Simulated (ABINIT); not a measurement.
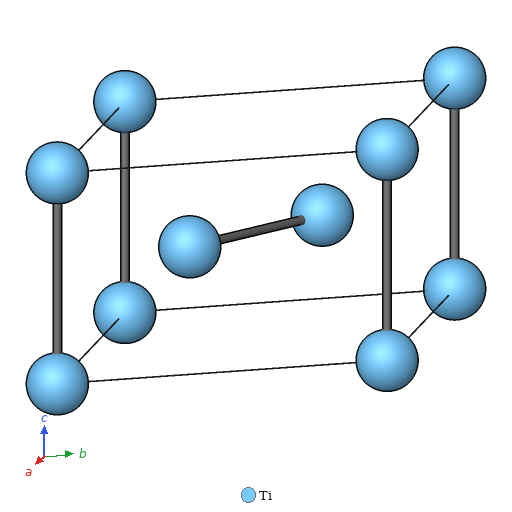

System: Ti, space group P6/mmm (No. 191). The picture shows the conventional cell.

Input of the run:
```
ndtset 7
getwfk -1
scalecart1 3*0.9795861087
scalecart2 3*0.9864848297
scalecart3 3*0.9932883884
scalecart4 3*1.0000000000
scalecart5 3*1.0066227096
scalecart6 3*1.0131594038
scalecart7 3*1.0196128224

pp_dirpath "./"
pseudos "Ti.upf"

acell 8.6310875383 8.6310875383 5.3408276316
rprim
     1.0000000000     0.0000000000     0.0000000000
    -0.5000000000     0.8660254038     0.0000000000
     0.0000000000     0.0000000000     1.0000000000
ntypat 1
znucl 22
natom 3
typat 1 1 1
xred
     0.6666666667     0.3333333333     0.5000000000
     0.3333333333     0.6666666667     0.5000000000
     0.0000000000     0.0000000000     0.0000000000

ecut 42.0

kptopt 1
ngkpt 7 7 9
nshiftk 1
shiftk 0.0 0.0 0.0

ixc -116133

nband 22
occopt 3
tsmear 0.00183747

nstep 100
tolvrs 1.0e-10

iomode 3
prtwf 1
prtden 0
prteig 0
prtebands 0
enunit 1
```

Command:
```bash
abinit run.abi > log 2>&1
```

Method: plane-wave DFT, no spin polarisation; energies at scaled volumes of the given cell, shape and fractions fixed, counted from the fit's minimum, third-order Birch-Murnaghan fit (ABINIT 10.8.3). Level: PBEsol.

k mesh 7×7×9; occupations Fermi–Dirac; smearing width 0.05 eV; potentials PseudoDojo NC SR PBEsol v0.4.1 standard; wave cutoff 1143 eV.

What does the calculation give for the energy and pressure against volume? The volume takes the values 16.00, 16.34, 16.68, 17.02, 17.36, 17.70, 18.04 Å³/atom.

A third-order Birch–Murnaghan fit gives V0 = 16.48 Å³/atom, B0 = 120 GPa and B′ = 3.6. The energy is 5.47 meV/atom at volume 16.00 Å³/atom and 48.39 meV/atom at 18.04 Å³/atom; the lowest computed point is at volume 16.34 Å³/atom (0.44 meV/atom). The pressure falls from 3.72 GPa at volume 16.00 Å³/atom to −9.26 GPa at 18.04 Å³/atom, and changes sign near 16.48 Å³/atom.

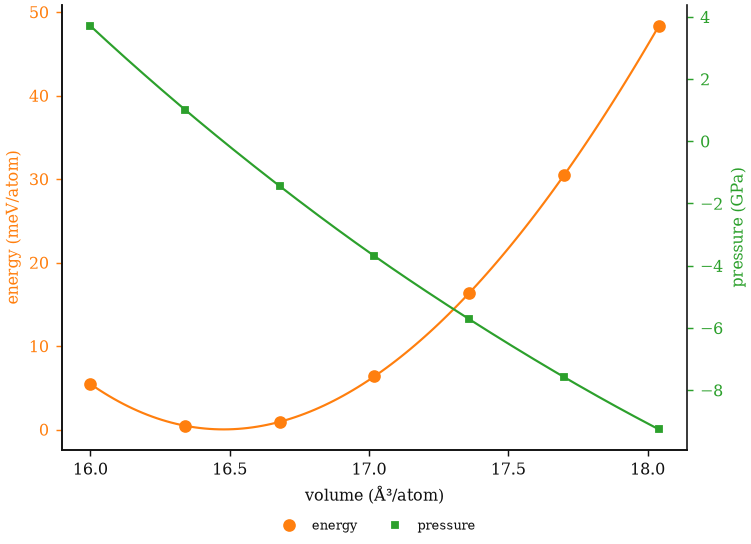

Limits of the calculation: pressures at fixed basis lie under the slope of the energies; shape and atomic fractions are frozen while scaling, which makes layered, chain and framework solids too stiff.

Timing: the PBEsol equation of state behind this (3 atoms in its input) took 26 min on one thread of Arm Neoverse V1. The host was shared with other jobs.
